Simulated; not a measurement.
## Electronic structure of NdCdC in real space

```xyz
3
Lattice="4.8852 0.0000 0.0000 -2.4426 4.2307 0.0000 0.0000 0.0000 3.1758" Properties=species:S:1:pos:R:3 pbc="T T T"
Nd    2.4426    1.4102    1.5879
Cd    0.0000    2.8205    1.5879
C     0.0000    0.0000    0.0000
```

Space group P-6m2; a structure generated by program, which may or may not match a known phase; computed without spin polarisation; no Hubbard U on the f states and no spin–orbit coupling.

All numbers below come from DFT PBE, scalar-relativistic, plane waves, PAW; 4f electrons in the core of a trivalent norm-conserving potential.

In a pseudopotential calculation such maps are meaningful between the atoms, not at the nuclei.

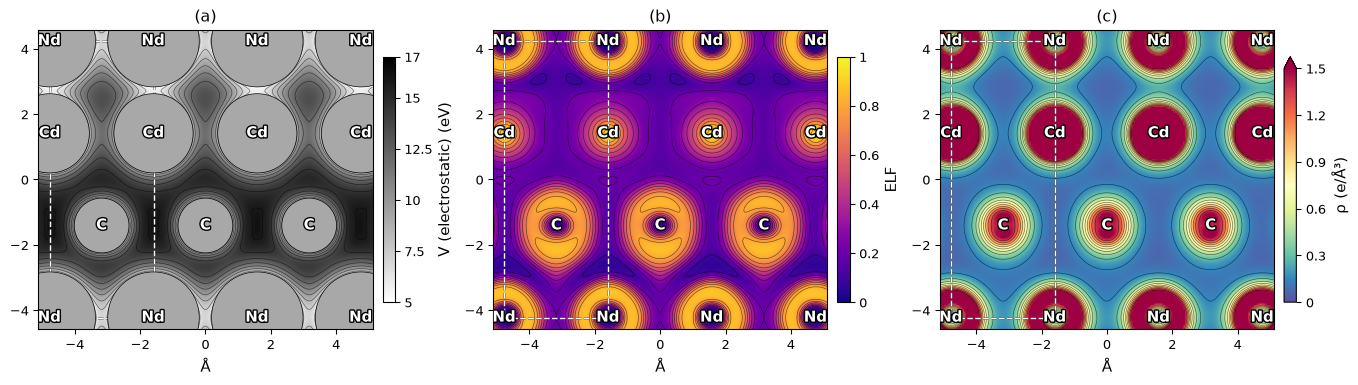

Figure 1. (a) electrostatic potential (local pseudopotential plus Hartree) felt by an electron; (b) ELF; (c) valence electron density on the (110) plane of the conventional cell. Grey discs cover the atomic cores in the potential map.

Describe what can be read from this map.

- The plane passes through Nd, Cd and C nuclei.
- Nd–Cd (2.82 Å): ρ is about 0.27 e/Å³ halfway; the ELF is about 0.15 at the midpoint (no shared electron pair shows on this line).
- Cd–C (3.24 Å): ρ at the midpoint is about 0.11 e/Å³; the ELF is about 0.20 at the midpoint (no shared electron pair shows on this line).
- Nd–C (3.24 Å): ρ at the midpoint is about 0.11 e/Å³; the ELF is about 0.10 at the midpoint (no shared electron pair shows on this line).
- Between the atoms the lowest density in this plane is 0.07 e/Å³.
- The features right at Nd and Cd lie inside the core regions, where the map follows smoothed inner orbitals and isn't to be read closely.
- Outside the cores the potential energy rises away from the atoms and is highest about 1.6 Å from the nearest atoms; its zero is arbitrary.

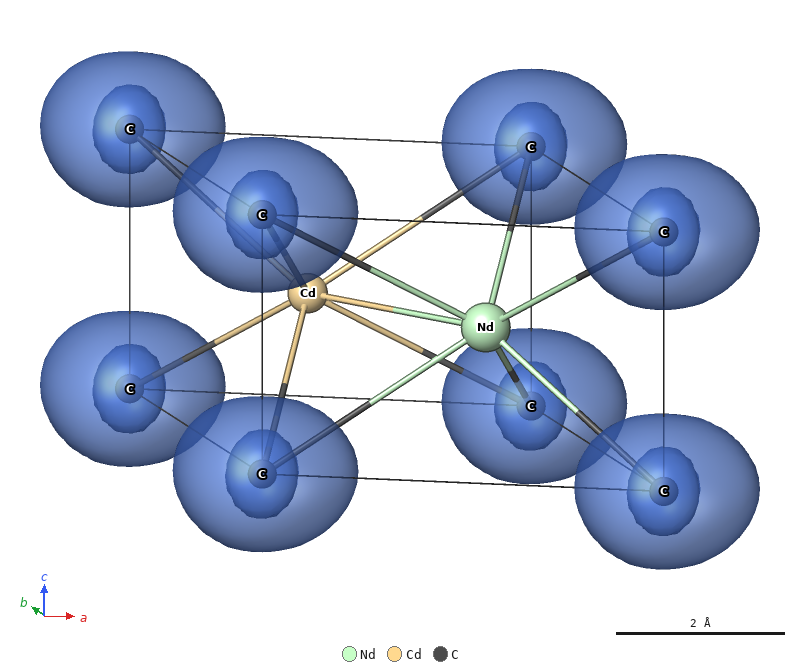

Figure 2. Isosurface of the electron localisation function at 0.7 (blue), seen slightly off an axis. Only the valence region is drawn (cores and ρ < 0.01 e/Å³ removed). Sticks mark near contacts.

What do the ELF domains correspond to?

At this value the surface marks out one region wrapped around C (its valence shell), counted in one cell of 3 atoms. Any copies at cell faces, edges or corners count once.

Metal or insulator at this level of theory?

It is metallic or semimetallic at this level of theory: no gap opens.

Run time: the PBE single point behind this (3 atoms in its input) took 79 s of wall time on one thread of Intel Xeon at 2.7 GHz, with a peak memory of 0.78 GiB. Launch command: `dft run input.yaml --threads 1 --pin off --max-ram 2560MiB --backend cpu --events-out ev --progress --plain --runs-dir out`. The host was shared, and the program was a development build.
